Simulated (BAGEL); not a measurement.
# C3H5N (propanenitrile) at HF/6-31G(d) (density fitting with cc-pvqz-jkfit, spherical functions)

Aim: the vertical singlet–triplet gap of C3H5N (propanenitrile) at HF/6-31G* (density fitting with cc-pvqz-jkfit, spherical functions), from 2 runs. 

The results are computed with BAGEL 1.2.2.

**The experiment to reproduce.**

From NIST CCCBDB, for the gas: dipole moment 4.02 D.

The runs below are set against these values where they give the same quantity.

### Step 1. The system as given

The species is C3H5N (9 atoms), meant as a singlet with charge 0. SMILES: `CCC#N`. The coordinates come from a PBE0-D4/def2-TZVP relaxation.

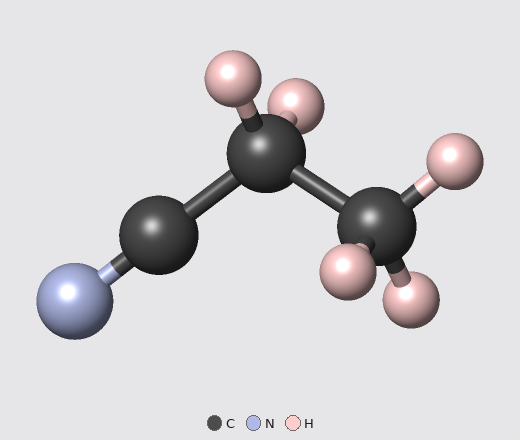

The structure, seen from a chosen angle (carbon dark grey, nitrogen light blue, hydrogen pink).

### Step 2. A single-point energy at HF/6-31G(d) (density fitting with cc-pvqz-jkfit, spherical functions)

Contents of hf.json:

```json
{ "bagel": [

{
  "title": "molecule",
  "basis": "6-31gs.json",
  "df_basis": "cc-pvqz-jkfit",
  "angstrom": true,
  "geometry": [
    { "atom": "C", "xyz": [      -0.406530,       0.827960,      -0.438170 ] },
    { "atom": "C", "xyz": [      -0.117130,      -0.318420,       0.526230 ] },
    { "atom": "C", "xyz": [       0.980750,      -1.159530,       0.075140 ] },
    { "atom": "N", "xyz": [       1.850440,      -1.812720,      -0.296990 ] },
    { "atom": "H", "xyz": [      -0.677880,       0.448780,      -1.424000 ] },
    { "atom": "H", "xyz": [      -1.233850,       1.430130,      -0.060230 ] },
    { "atom": "H", "xyz": [       0.466080,       1.472300,      -0.550620 ] },
    { "atom": "H", "xyz": [      -0.999220,      -0.953050,       0.650040 ] },
    { "atom": "H", "xyz": [       0.137320,       0.064530,       1.518590 ] }
  ]
},

{
  "title": "hf"
},

{
  "title": "print",
  "file": "orbitals.molden",
  "orbitals": true
}

]}
```

The basis set 6-31G* is read from a file made from the Basis Set Exchange's data (not shown).

Run with:

```sh
BAGEL_NUM_THREADS=1 BAGEL hf.json > hf.out
```

The log of the run:

```text
* using 1 threads per process

  ===============================================================
  ===============================================================

  *** Geometry ***

  { "atom" : "C", "xyz" : [     -0.768230,      1.564618,     -0.828021 ] },
  { "atom" : "C", "xyz" : [     -0.221344,     -0.601727,      0.994431 ] },
  { "atom" : "C", "xyz" : [      1.853349,     -2.191194,      0.141994 ] },
  { "atom" : "N", "xyz" : [      3.496825,     -3.425544,     -0.561230 ] },
  { "atom" : "H", "xyz" : [     -1.281008,      0.848071,     -2.690970 ] },
  { "atom" : "H", "xyz" : [     -2.331639,      2.702554,     -0.113818 ] },
  { "atom" : "H", "xyz" : [      0.880764,      2.782244,     -1.040521 ] },
  { "atom" : "H", "xyz" : [     -1.888252,     -1.801003,      1.228398 ] },
  { "atom" : "H", "xyz" : [      0.259497,      0.121944,      2.869719 ] },

  Number of auxiliary basis functions:      679

  Since a DF basis is specified, we compute 2- and 3-index integrals:
    o Being stored without compression. Storage requirement is 0.024 GB

  Number of basis functions:       66
  Number of electrons      :       30

    * METHOD: MOLECULE                             0.37

  *** RHF ***

  === Nuclear Repulsion ===
   103.3563791315

      * DIIS with orbital gradients will be used.

  === RHF iteration (6-31gs.json) ===
      0       -170.76471844          0.02352909           0.05
      1       -170.86101299          0.01959304           0.05
      2       -170.95745708          0.00275302           0.05
      3       -170.96040499          0.00086046           0.05
      4       -170.96068943          0.00017035           0.05
      5       -170.96070634          0.00006217           0.05
      6       -170.96070790          0.00002013           0.05
      7       -170.96070809          0.00000350           0.05
      8       -170.96070810          0.00000123           0.05
      9       -170.96070810          0.00000075           0.05
     10       -170.96070810          0.00000034           0.05
     11       -170.96070810          0.00000011           0.05
     12       -170.96070810          0.00000003           0.05
     13       -170.96070810          0.00000001           0.05
    * SCF iteration converged.

    * Permanent dipole moment:
           (    1.224057,    -0.982143,    -0.450598) a.u.

    * METHOD: HF                                   0.76

    * METHOD: PRINT                                0.01

  ===============================================================
```

Run time: 1.3 s. Hardware: 1 thread of Arm Neoverse V2, shared host.

### Step 3. The triplet at the same level

Contents of input.json:

```json
{ "bagel": [

{
  "title": "molecule",
  "basis": "6-31gs.json",
  "df_basis": "cc-pvqz-jkfit",
  "angstrom": true,
  "geometry": [
    { "atom": "C", "xyz": [   -0.406530,    0.827960,   -0.438170 ] },
    { "atom": "C", "xyz": [   -0.117130,   -0.318420,    0.526230 ] },
    { "atom": "C", "xyz": [    0.980750,   -1.159530,    0.075140 ] },
    { "atom": "N", "xyz": [    1.850440,   -1.812720,   -0.296990 ] },
    { "atom": "H", "xyz": [   -0.677880,    0.448780,   -1.424000 ] },
    { "atom": "H", "xyz": [   -1.233850,    1.430130,   -0.060230 ] },
    { "atom": "H", "xyz": [    0.466080,    1.472300,   -0.550620 ] },
    { "atom": "H", "xyz": [   -0.999220,   -0.953050,    0.650040 ] },
    { "atom": "H", "xyz": [    0.137320,    0.064530,    1.518590 ] }
  ]
},
{
  "title": "uhf",
  "nopen": 2
},
{
  "title": "print",
  "file": "orbitals.molden",
  "orbitals": true
}

]}
```

The basis set 6-31G* is read from a file made from the Basis Set Exchange's data (not shown).

Run with:

```sh
BAGEL_NUM_THREADS=1 BAGEL input.json > input.out
```

The log of the run:

```text
* using 1 threads per process

  ===============================================================
  ===============================================================

  *** Geometry ***

  { "atom" : "C", "xyz" : [     -0.768230,      1.564618,     -0.828021 ] },
  { "atom" : "C", "xyz" : [     -0.221344,     -0.601727,      0.994431 ] },
  { "atom" : "C", "xyz" : [      1.853349,     -2.191194,      0.141994 ] },
  { "atom" : "N", "xyz" : [      3.496825,     -3.425544,     -0.561230 ] },
  { "atom" : "H", "xyz" : [     -1.281008,      0.848071,     -2.690970 ] },
  { "atom" : "H", "xyz" : [     -2.331639,      2.702554,     -0.113818 ] },
  { "atom" : "H", "xyz" : [      0.880764,      2.782244,     -1.040521 ] },
  { "atom" : "H", "xyz" : [     -1.888252,     -1.801003,      1.228398 ] },
  { "atom" : "H", "xyz" : [      0.259497,      0.121944,      2.869719 ] },

  Number of auxiliary basis functions:      679

  Since a DF basis is specified, we compute 2- and 3-index integrals:
    o Being stored without compression. Storage requirement is 0.024 GB

  Number of basis functions:       66
  Number of electrons      :       30

    * METHOD: MOLECULE                             0.37

  *** Open-shell HF ***

  === Nuclear Repulsion ===
   103.3563791315

      * DIIS with orbital gradients will be used.

  === UHF iteration (6-31gs.json) ===
      0       -170.29315113          0.04935597           0.09
      1       -170.43199021          0.04753373           0.09
      2       -170.56118276          0.03558791           0.09
      3       -170.69515228          0.00548914           0.09
      4       -170.71033552          0.00256087           0.09
      5       -170.71377049          0.00100725           0.09
      6       -170.71423917          0.00026174           0.09
      7       -170.71430822          0.00008784           0.09
      8       -170.71431962          0.00004686           0.09
      9       -170.71432250          0.00002714           0.09
[... 64 lines of this table left out ...]
     74       -170.71432392          0.00000001           0.09
     75       -170.71432392          0.00000001           0.09
     76       -170.71432392          0.00000001           0.09
     77       -170.71432392          0.00000001           0.09
    * SCF iteration converged.

    * S^2 (UHF) is 2.0194

    * Permanent dipole moment:
           (    0.947566,    -0.701639,    -0.417210) a.u.

    * METHOD: UHF                                  7.44

    * METHOD: PRINT                                0.01

  ===============================================================
```

Run time: 8.1 s. Hardware: 1 thread of Arm Neoverse V2, shared host.

### Step 4. Outcome

At HF/6-31G* (density fitting with cc-pvqz-jkfit, spherical functions):

| quantity | value |
| --- | --- |
| singlet: total energy | -170.96071 Eh |
| singlet: dipole moment | 4.15 D |
| singlet: HOMO energy | -12.33 eV |
| singlet: LUMO energy | 5.22 eV |
| singlet: HOMO–LUMO gap | 17.55 eV |
| triplet: total energy | -170.71432 Eh |
| triplet: dipole moment | 3.18 D |
| triplet: ⟨S²⟩ | 2.019 |
| vertical energy of the triplet above the singlet | 6.704 eV |

What this shows: At this shape the triplet lies 6.70 eV (155 kcal/mol) above the singlet. At HF/6-31G*: Experiment gives 4.02 D for the dipole moment (NIST CCCBDB), so the computed value is 0.13 D (3 %) too high.
